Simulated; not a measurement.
# Magnetic state of Ta2CoO6 from several starts, part 2 of 3

Does Ta2CoO6 prefer parallel or opposed moments?

Plane-wave spin-polarised DFT; first run at PBEsol with U = 3.5 eV on Co d; each input names its own settings.

So far. Step 2 (Start 1: ferro ++): The run ends ferromagnetic, with moments up to 2.56 μB. Step 3 (Run 2 (antiferro +−)): The run ends antiferromagnetic, with moments up to 2.56 μB.

## 4. Run 3 (antiferro q=(0,1/2,0) +−+−)

Level of this step: PBEsol with U = 3.5 eV on Co d; plane-wave spin-polarised DFT, collinear, default PAW files, self-consistent single point.

Wavevectors q are in fractions of the reciprocal vectors of the first cell as typed.

To compare like with like, the orbital state of the lowest run so far is carried over.

This order needs a doubled cell of 36 atoms.

input.yaml

```yaml
crystal:
  lattice:
    - [4.7358, 0.0, 0.0]
    - [0.0, 9.4716, 0.0]
    - [0.0, 0.0, 9.1708]
  atoms:
    - { symbol: Ta, position: [0.0, 0.0, 0.3304] }
    - { symbol: Ta, position: [0.0, 0.5, 0.3304] }
    - { symbol: Ta, position: [0.5, 0.25, 0.8304] }
    - { symbol: Ta, position: [0.5, 0.75, 0.8304] }
    - { symbol: Ta, position: [0.5, 0.25, 0.1696] }
    - { symbol: Ta, position: [0.5, 0.75, 0.1696] }
    - { symbol: Ta, position: [0.0, 0.0, 0.6696] }
    - { symbol: Ta, position: [0.0, 0.5, 0.6696] }
    - { symbol: Co, position: [0.0, 0.0, 0.0], spin: 3.0 }
    - { symbol: Co, position: [0.0, 0.5, 0.0], spin: -3.0 }
    - { symbol: Co, position: [0.5, 0.25, 0.5], spin: 3.0 }
    - { symbol: Co, position: [0.5, 0.75, 0.5], spin: -3.0 }
    - { symbol: O, position: [0.3109, 0.15545, 0.0] }
    - { symbol: O, position: [0.3109, 0.65545, 0.0] }
    - { symbol: O, position: [0.1891, 0.40545, 0.5] }
    - { symbol: O, position: [0.1891, 0.90545, 0.5] }
    - { symbol: O, position: [0.6891, 0.34455, 0.0] }
    - { symbol: O, position: [0.6891, 0.84455, 0.0] }
    - { symbol: O, position: [0.8109, 0.09455, 0.5] }
    - { symbol: O, position: [0.8109, 0.59455, 0.5] }
    - { symbol: O, position: [0.2967, 0.14835, 0.3255] }
    - { symbol: O, position: [0.2967, 0.64835, 0.3255] }
    - { symbol: O, position: [0.2033, 0.39835, 0.8255] }
    - { symbol: O, position: [0.2033, 0.89835, 0.8255] }
    - { symbol: O, position: [0.7033, 0.35165, 0.3255] }
    - { symbol: O, position: [0.7033, 0.85165, 0.3255] }
    - { symbol: O, position: [0.7967, 0.10165, 0.8255] }
    - { symbol: O, position: [0.7967, 0.60165, 0.8255] }
    - { symbol: O, position: [0.7967, 0.10165, 0.1745] }
    - { symbol: O, position: [0.7967, 0.60165, 0.1745] }
    - { symbol: O, position: [0.7033, 0.35165, 0.6745] }
    - { symbol: O, position: [0.7033, 0.85165, 0.6745] }
    - { symbol: O, position: [0.2033, 0.39835, 0.1745] }
    - { symbol: O, position: [0.2033, 0.89835, 0.1745] }
    - { symbol: O, position: [0.2967, 0.14835, 0.6745] }
    - { symbol: O, position: [0.2967, 0.64835, 0.6745] }
magnetization:
  spin_polarized: true
kpoints:
  mp_grid: { grid: [8, 4, 4] }
hamiltonian:
  xc: pbesol
  hubbard:
    occupation_matrices:
      a4_more:
        matrix:
          - [0.9931, 0.0, 0.0, 0.0, 0.0017]
          - [0.0, 0.9932, 0.003, 0.0, 0.0]
          - [0.0, 0.003, 0.9932, 0.0, 0.0]
          - [0.0, 0.0, 0.0, 0.9974, 0.0]
          - [0.0017, 0.0, 0.0, 0.0, 0.9863]
      a4_less:
        matrix:
          - [0.5018, 0.0, 0.0, 0.0, 0.4208]
          - [0.0, 0.5645, 0.4256, 0.0, 0.0]
          - [0.0, 0.4256, 0.5645, 0.0, 0.0]
          - [0.0, 0.0, 0.0, 0.0432, 0.0]
          - [0.4208, 0.0, 0.0, 0.0, 0.609]
      a5_more:
        matrix:
          - [0.9931, 0.0, 0.0, 0.0, -0.0017]
          - [0.0, 0.9932, -0.003, 0.0, 0.0]
          - [0.0, -0.003, 0.9932, 0.0, 0.0]
          - [0.0, 0.0, 0.0, 0.9974, 0.0]
          - [-0.0017, 0.0, 0.0, 0.0, 0.9863]
      a5_less:
        matrix:
          - [0.5018, 0.0, 0.0, 0.0, -0.4208]
          - [0.0, 0.5645, -0.4256, 0.0, 0.0]
          - [0.0, -0.4256, 0.5645, 0.0, 0.0]
          - [0.0, 0.0, 0.0, 0.0432, 0.0]
          - [-0.4208, 0.0, 0.0, 0.0, 0.609]
    sites:
      - { site: 8, l: d, u_eff: 3.5, starting_ns: [{ spin: up, occupation_matrix: a4_more }, { spin: down, occupation_matrix: a4_less }] }
      - { site: 9, l: d, u_eff: 3.5, starting_ns: [{ spin: up, occupation_matrix: a4_less }, { spin: down, occupation_matrix: a4_more }] }
      - { site: 10, l: d, u_eff: 3.5, starting_ns: [{ spin: up, occupation_matrix: a5_more }, { spin: down, occupation_matrix: a5_less }] }
      - { site: 11, l: d, u_eff: 3.5, starting_ns: [{ spin: up, occupation_matrix: a5_less }, { spin: down, occupation_matrix: a5_more }] }
scf:
  occupations: { method: fermi_dirac, width: 0.1 }
  lower_state_search: "off"
checkpoint:
  write: ground.run
  compress: false
  write_wavefunctions: false
  write_every: 100000
```

On the command line:

```
$ dft run input.yaml --threads 32 --pin off --max-ram 92160MiB --backend cuda --events-out ev --progress --plain --runs-dir out --max-vram 78GiB
```

Numbers of over 12 decimals in the logs are rounded to 6 here.

Log:

```text
[...]
Crystal: 36 atoms, lattice volume = 411.362 Å³
Basis set: ecut = 420 eV, 8051 PW (Γ)
Bands: 200, of which v1, the nominal top of the filled ones, is band 158 counted from 1 (157 counted from 0)
Symmetry: 4 space group operations
[...]
k-points: 45 of 128 (time reversal used)
[...]
Free energy (F): -112306.032107 eV
[...]
Internal energy: -112306.032102 eV  (E = F + TS)
E sigma→0 (E₀):  -112306.032104 eV
Entropy (-TS):   -0.000005 eV (-0.000 meV/atom)
Fermi energy:    11.206957 eV
[...]
--- Specified on-site occupations, and those of the state reported ---
  electrons in the specified blocks: 28.9848 specified, 28.9899 found
[...]
Occupation matrices written to <dir>
[key lines of the parts left out:]
SCF converged after 14 iterations
Magnetization: -0.0000 μB (158.0000 up, 158.0000 down)
```

Wall time 7.5 s (1 × NVIDIA GB200 with 32 threads of Arm Neoverse V2, shared host); peak memory 2.2 GiB; 99 s of CPU time.

Site moment by element, in μB:

| element | atoms | mean | spread (r.m.s.) | least | largest |
| --- | --- | --- | --- | --- | --- |
| Ta | 8 | 0.00 | 0.00 | 0.00 | 0.00 |
| Co | 4 | 0.00 | 2.56 | -2.56 | 2.56 |
| O | 24 | 0.00 | 0.03 | -0.03 | 0.03 |

The atoms farthest from the mean of their element:

| atom | x, y, z (Å) | site moment (μB) |
| --- | --- | --- |
| Co12 | 2.37, 7.10, 4.59 | -2.56 |
| Co11 | 2.37, 2.37, 4.59 | 2.56 |
| Co10 | 0.00, 4.74, 0.00 | -2.56 |
| Co9 | 0.00, 0.00, 0.00 | 2.56 |
| O27 | 3.77, 0.96, 7.57 | 0.03 |
| O29 | 3.77, 0.96, 1.60 | 0.03 |
| O21 | 1.41, 1.41, 2.99 | 0.03 |
| O35 | 1.41, 1.41, 6.19 | 0.03 |

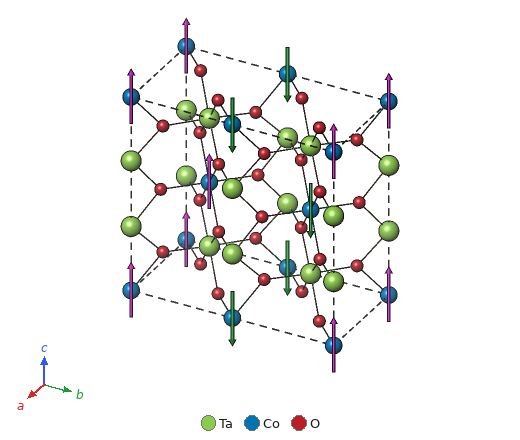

Site moment as arrows, the longest 2.56 μB. Up and down stand for the sign. Arrows give size and sign along the axis of quantisation, drawn up and down the page. The two directions have two colours. Some periodic images of atoms are drawn too.

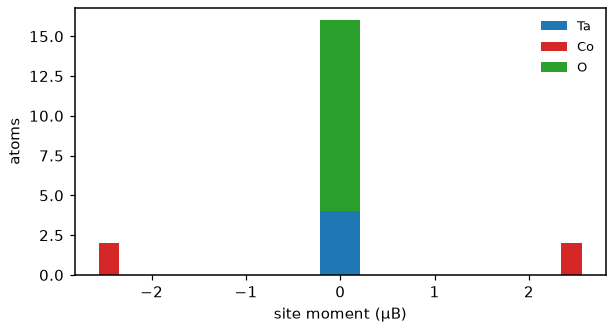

Site moment as a stacked histogram.

The run ends antiferromagnetic, with moments up to 2.56 μB, 0.482 meV an atom below the first run in free energy.

## 5. Run 4 (antiferro q=(1/2,1/2,0) +−+−)

The density is converged from the given moments; the state reached depends on that start.

The shells start from the occupation matrices of the lowest run so far, in the hope that the orders share one orbital state.

This order needs a doubled cell of 36 atoms.

This run holds the same structure in another cell (a 4.736 → 9.472 Å, b 9.472 → 6.697 Å, γ 90.0 → 45.0°).

input.yaml

```yaml
crystal:
  lattice:
    - [9.4716, 0.0, 0.0]
    - [4.7358, 4.7358, 0.0]
    - [0.0, 0.0, 9.1708]
  atoms:
    - { symbol: Ta, position: [0.0, 0.0, 0.3304] }
    - { symbol: Ta, position: [0.5, 0.0, 0.3304] }
    - { symbol: Ta, position: [0.0, 0.5, 0.8304] }
    - { symbol: Ta, position: [0.5, 0.5, 0.8304] }
    - { symbol: Ta, position: [0.0, 0.5, 0.1696] }
    - { symbol: Ta, position: [0.5, 0.5, 0.1696] }
    - { symbol: Ta, position: [0.0, 0.0, 0.6696] }
    - { symbol: Ta, position: [0.5, 0.0, 0.6696] }
    - { symbol: Co, position: [0.0, 0.0, 0.0], spin: 3.0 }
    - { symbol: Co, position: [0.5, 0.0, 0.0], spin: -3.0 }
    - { symbol: Co, position: [0.0, 0.5, 0.5], spin: 3.0 }
    - { symbol: Co, position: [0.5, 0.5, 0.5], spin: -3.0 }
    - { symbol: O, position: [0.0, 0.3109, 0.0] }
    - { symbol: O, position: [0.5, 0.3109, 0.0] }
    - { symbol: O, position: [0.6891, 0.8109, 0.5] }
    - { symbol: O, position: [0.1891, 0.8109, 0.5] }
    - { symbol: O, position: [0.0, 0.6891, 0.0] }
    - { symbol: O, position: [0.5, 0.6891, 0.0] }
    - { symbol: O, position: [0.3109, 0.1891, 0.5] }
    - { symbol: O, position: [0.8109, 0.1891, 0.5] }
    - { symbol: O, position: [0.0, 0.2967, 0.3255] }
    - { symbol: O, position: [0.5, 0.2967, 0.3255] }
    - { symbol: O, position: [0.7033, 0.7967, 0.8255] }
    - { symbol: O, position: [0.2033, 0.7967, 0.8255] }
    - { symbol: O, position: [0.0, 0.7033, 0.3255] }
    - { symbol: O, position: [0.5, 0.7033, 0.3255] }
    - { symbol: O, position: [0.2967, 0.2033, 0.8255] }
    - { symbol: O, position: [0.7967, 0.2033, 0.8255] }
    - { symbol: O, position: [0.2967, 0.2033, 0.1745] }
    - { symbol: O, position: [0.7967, 0.2033, 0.1745] }
    - { symbol: O, position: [0.0, 0.7033, 0.6745] }
    - { symbol: O, position: [0.5, 0.7033, 0.6745] }
    - { symbol: O, position: [0.7033, 0.7967, 0.1745] }
    - { symbol: O, position: [0.2033, 0.7967, 0.1745] }
    - { symbol: O, position: [0.0, 0.2967, 0.6745] }
    - { symbol: O, position: [0.5, 0.2967, 0.6745] }
magnetization:
  spin_polarized: true
kpoints:
  mp_grid: { grid: [4, 8, 4] }
hamiltonian:
  xc: pbesol
  hubbard:
    occupation_matrices:
      a4_more:
        matrix:
          - [0.9929, 0.0, 0.0, 0.0, 0.002]
          - [0.0, 0.9931, 0.003, 0.0, 0.0]
          - [0.0, 0.003, 0.9931, 0.0, 0.0]
          - [0.0, 0.0, 0.0, 0.9973, 0.0]
          - [0.002, 0.0, 0.0, 0.0, 0.9858]
      a4_less:
        matrix:
          - [0.5046, 0.0, 0.0, 0.0004, 0.42]
          - [0.0, 0.5644, 0.4258, 0.0, 0.0]
          - [0.0, 0.4258, 0.5642, 0.0, 0.0]
          - [0.0004, 0.0, 0.0, 0.0433, 0.0005]
          - [0.42, 0.0, 0.0, 0.0005, 0.6088]
      a5_more:
        matrix:
          - [0.9929, 0.0, 0.0, 0.0, -0.002]
          - [0.0, 0.9931, -0.003, 0.0, 0.0]
          - [0.0, -0.003, 0.9931, 0.0, 0.0]
          - [0.0, 0.0, 0.0, 0.9973, 0.0]
          - [-0.002, 0.0, 0.0, 0.0, 0.9858]
      a5_less:
        matrix:
          - [0.5046, 0.0, 0.0, 0.0004, -0.42]
          - [0.0, 0.5644, -0.4258, 0.0, 0.0]
          - [0.0, -0.4258, 0.5642, 0.0, 0.0]
          - [0.0004, 0.0, 0.0, 0.0433, -0.0005]
          - [-0.42, 0.0, 0.0, -0.0005, 0.6088]
    sites:
      - { site: 8, l: d, u_eff: 3.5, starting_ns: [{ spin: up, occupation_matrix: a4_more }, { spin: down, occupation_matrix: a4_less }] }
      - { site: 9, l: d, u_eff: 3.5, starting_ns: [{ spin: up, occupation_matrix: a4_less }, { spin: down, occupation_matrix: a4_more }] }
      - { site: 10, l: d, u_eff: 3.5, starting_ns: [{ spin: up, occupation_matrix: a5_more }, { spin: down, occupation_matrix: a5_less }] }
      - { site: 11, l: d, u_eff: 3.5, starting_ns: [{ spin: up, occupation_matrix: a5_less }, { spin: down, occupation_matrix: a5_more }] }
scf:
  occupations: { method: fermi_dirac, width: 0.1 }
  lower_state_search: "off"
checkpoint:
  write: ground.run
  compress: false
  write_wavefunctions: false
  write_every: 100000
```

Log:

```text
[...]
Free energy (F): -112306.014737 eV
[...]
Internal energy: -112306.014731 eV  (E = F + TS)
E sigma→0 (E₀):  -112306.014734 eV
Entropy (-TS):   -0.000006 eV (-0.000 meV/atom)
Fermi energy:    11.213842 eV
[...]
--- Specified on-site occupations, and those of the state reported ---
  electrons in the specified blocks: 28.9900 specified, 28.9858 found
[...]
Occupation matrices written to <dir>
[key lines of the parts left out:]
SCF converged after 14 iterations
Magnetization: -0.0000 μB (158.0000 up, 158.0000 down)
```

The job ended after 8.6 s (1 × NVIDIA GB200 with 32 threads; peak memory 2.5 GiB).

The run ends antiferromagnetic, with moments up to 2.56 μB.

## 6. Run 5 (antiferro q=(0,0,1/2) +−+−)

The shells start from the occupation matrices of the lowest run so far, in the hope that the orders share one orbital state.

This order needs a doubled cell of 36 atoms.

This run holds the same structure in another cell (a 9.472 → 4.736 Å, b 6.697 → 4.736 Å, c 9.171 → 18.342 Å, γ 45.0 → 90.0°).

input.yaml, the sections that differ from step 5:

```yaml
crystal:
  lattice:
    - [4.7358, 0.0, 0.0]
    - [0.0, 4.7358, 0.0]
    - [0.0, 0.0, 18.3416]
  atoms:
    - { symbol: Ta, position: [0.0, 0.0, 0.1652] }
    - { symbol: Ta, position: [0.0, 0.0, 0.6652] }
    - { symbol: Ta, position: [0.5, 0.5, 0.4152] }
    - { symbol: Ta, position: [0.5, 0.5, 0.9152] }
    - { symbol: Ta, position: [0.5, 0.5, 0.0848] }
    - { symbol: Ta, position: [0.5, 0.5, 0.5848] }
    - { symbol: Ta, position: [0.0, 0.0, 0.3348] }
    - { symbol: Ta, position: [0.0, 0.0, 0.8348] }
    - { symbol: Co, position: [0.0, 0.0, 0.0], spin: 3.0 }
    - { symbol: Co, position: [0.0, 0.0, 0.5], spin: -3.0 }
    - { symbol: Co, position: [0.5, 0.5, 0.25], spin: 3.0 }
    - { symbol: Co, position: [0.5, 0.5, 0.75], spin: -3.0 }
    - { symbol: O, position: [0.3109, 0.3109, 0.0] }
    - { symbol: O, position: [0.3109, 0.3109, 0.5] }
    - { symbol: O, position: [0.1891, 0.8109, 0.25] }
    - { symbol: O, position: [0.1891, 0.8109, 0.75] }
    - { symbol: O, position: [0.6891, 0.6891, 0.0] }
    - { symbol: O, position: [0.6891, 0.6891, 0.5] }
    - { symbol: O, position: [0.8109, 0.1891, 0.25] }
    - { symbol: O, position: [0.8109, 0.1891, 0.75] }
    - { symbol: O, position: [0.2967, 0.2967, 0.16275] }
    - { symbol: O, position: [0.2967, 0.2967, 0.66275] }
    - { symbol: O, position: [0.2033, 0.7967, 0.41275] }
    - { symbol: O, position: [0.2033, 0.7967, 0.91275] }
    - { symbol: O, position: [0.7033, 0.7033, 0.16275] }
    - { symbol: O, position: [0.7033, 0.7033, 0.66275] }
    - { symbol: O, position: [0.7967, 0.2033, 0.41275] }
    - { symbol: O, position: [0.7967, 0.2033, 0.91275] }
    - { symbol: O, position: [0.7967, 0.2033, 0.08725] }
    - { symbol: O, position: [0.7967, 0.2033, 0.58725] }
    - { symbol: O, position: [0.7033, 0.7033, 0.33725] }
    - { symbol: O, position: [0.7033, 0.7033, 0.83725] }
    - { symbol: O, position: [0.2033, 0.7967, 0.08725] }
    - { symbol: O, position: [0.2033, 0.7967, 0.58725] }
    - { symbol: O, position: [0.2967, 0.2967, 0.33725] }
    - { symbol: O, position: [0.2967, 0.2967, 0.83725] }
kpoints:
  mp_grid: { grid: [8, 8, 2] }
# magnetization, hamiltonian, scf, checkpoint: as in step 5
```

Log:

```text
[...]
Crystal: 36 atoms, lattice volume = 411.362 Å³
Basis set: ecut = 420 eV, 8029 PW (Γ)
Bands: 200, of which v1, the nominal top of the filled ones, is band 158 counted from 1 (157 counted from 0)
Symmetry: 4 space group operations
k-points: 50 of 128
[...]
Free energy (F): -112306.014153 eV
[...]
Internal energy: -112306.014147 eV  (E = F + TS)
E sigma→0 (E₀):  -112306.014150 eV
Entropy (-TS):   -0.000006 eV (-0.000 meV/atom)
Fermi energy:    11.210981 eV
[...]
--- Specified on-site occupations, and those of the state reported ---
  electrons in the specified blocks: 28.9900 specified, 28.9852 found
[...]
Occupation matrices written to <dir>
[key lines of the parts left out:]
SCF converged after 14 iterations
Magnetization: -0.0000 μB (158.0000 up, 158.0000 down)
```

Run time: 8.4 s. Hardware: 1 × NVIDIA GB200 with 32 threads; peak memory 2.4 GiB.

The run ends antiferromagnetic, with moments up to 2.56 μB.

## 7. Order 6, typed as ferro ++

The same order again, its shells started from the orbital state of the lowest run.

input.yaml

```yaml
crystal:
  lattice:
    - [4.7358, 0.0, 0.0]
    - [0.0, 4.7358, 0.0]
    - [0.0, 0.0, 9.1708]
  atoms:
    - { symbol: Ta, position: [0.0, 0.0, 0.3304] }
    - { symbol: Ta, position: [0.5, 0.5, 0.8304] }
    - { symbol: Ta, position: [0.5, 0.5, 0.1696] }
    - { symbol: Ta, position: [0.0, 0.0, 0.6696] }
    - { symbol: Co, position: [0.0, 0.0, 0.0], spin: 3.0 }
    - { symbol: Co, position: [0.5, 0.5, 0.5], spin: 3.0 }
    - { symbol: O, position: [0.3109, 0.3109, 0.0] }
    - { symbol: O, position: [0.1891, 0.8109, 0.5] }
    - { symbol: O, position: [0.6891, 0.6891, 0.0] }
    - { symbol: O, position: [0.8109, 0.1891, 0.5] }
    - { symbol: O, position: [0.2967, 0.2967, 0.3255] }
    - { symbol: O, position: [0.2033, 0.7967, 0.8255] }
    - { symbol: O, position: [0.7033, 0.7033, 0.3255] }
    - { symbol: O, position: [0.7967, 0.2033, 0.8255] }
    - { symbol: O, position: [0.7967, 0.2033, 0.1745] }
    - { symbol: O, position: [0.7033, 0.7033, 0.6745] }
    - { symbol: O, position: [0.2033, 0.7967, 0.1745] }
    - { symbol: O, position: [0.2967, 0.2967, 0.6745] }
magnetization:
  spin_polarized: true
kpoints:
  mp_grid: { grid: [8, 8, 4] }
hamiltonian:
  xc: pbesol
  hubbard:
    occupation_matrices:
      a4_more:
        matrix:
          - [0.9929, 0.0, 0.0, 0.0, 0.002]
          - [0.0, 0.9931, 0.003, 0.0, 0.0]
          - [0.0, 0.003, 0.9931, 0.0, 0.0]
          - [0.0, 0.0, 0.0, 0.9973, 0.0]
          - [0.002, 0.0, 0.0, 0.0, 0.9858]
      a4_less:
        matrix:
          - [0.5046, 0.0, 0.0, 0.0004, 0.42]
          - [0.0, 0.5644, 0.4258, 0.0, 0.0]
          - [0.0, 0.4258, 0.5642, 0.0, 0.0]
          - [0.0004, 0.0, 0.0, 0.0433, 0.0005]
          - [0.42, 0.0, 0.0, 0.0005, 0.6088]
      a5_more:
        matrix:
          - [0.9929, 0.0, 0.0, 0.0, -0.002]
          - [0.0, 0.9931, -0.003, 0.0, 0.0]
          - [0.0, -0.003, 0.9931, 0.0, 0.0]
          - [0.0, 0.0, 0.0, 0.9973, 0.0]
          - [-0.002, 0.0, 0.0, 0.0, 0.9858]
      a5_less:
        matrix:
          - [0.5046, 0.0, 0.0, 0.0004, -0.42]
          - [0.0, 0.5644, -0.4258, 0.0, 0.0]
          - [0.0, -0.4258, 0.5642, 0.0, 0.0]
          - [0.0004, 0.0, 0.0, 0.0433, -0.0005]
          - [-0.42, 0.0, 0.0, -0.0005, 0.6088]
    sites:
      - { site: 4, l: d, u_eff: 3.5, starting_ns: [{ spin: up, occupation_matrix: a4_more }, { spin: down, occupation_matrix: a4_less }] }
      - { site: 5, l: d, u_eff: 3.5, starting_ns: [{ spin: up, occupation_matrix: a5_more }, { spin: down, occupation_matrix: a5_less }] }
scf:
  occupations: { method: fermi_dirac, width: 0.1 }
  lower_state_search: "off"
checkpoint:
  write: ground.run
  compress: false
  write_wavefunctions: false
  write_every: 100000
```

Log:

```text
[...]
Crystal: 18 atoms, lattice volume = 205.681 Å³
Basis set: ecut = 420 eV, 4031 PW (Γ)
Bands: 100, of which v1, the nominal top of the filled ones, is band 79 counted from 1 (78 counted from 0)
Symmetry: 8 space group operations
k-points: 75 of 256
[...]
Starting moments: Σ|m| = 6 μB on 2 of 18 sites
[...]
Free energy (F): -56153.007381 eV
[...]
Internal energy: -56153.007378 eV  (E = F + TS)
E sigma→0 (E₀):  -56153.007380 eV
Entropy (-TS):   -0.000003 eV (-0.000 meV/atom)
Fermi energy:    11.207407 eV
[...]
--- Specified on-site occupations, and those of the state reported ---
  electrons in the specified blocks: 14.4950 specified, 14.4923 found
[...]
Occupation matrices written to <dir>
[key lines of the parts left out:]
SCF converged after 14 iterations
Magnetization: 6.0000 μB (82.0000 up, 76.0000 down)
```

Elapsed: 5.9 s, on 1 × NVIDIA GB200 with 32 threads; peak memory 1.5 GiB; 1.8 min of CPU time.

The run ends ferromagnetic, with moments up to 2.56 μB.

It ends on the same state as the earlier run of this order.

(Continued in part 3 of 3.)

[Logs and program files are shortened in this print: banners, set-up blocks, solver, clock and traceback lines can be left out without a mark of their own.]

[Logs are printed without paths, hosts, clocks, repeated set-up lines and the standing remarks that a program may print on its own settings, such as how far it seeks lower states.]

[Hosts, paths, dates, database ids (printed as entryN), source tags and the programs' standing remarks are cut or masked in the printed files.]

[Where a cell is said to come from a database of computed structures, the database is the Materials Project.]
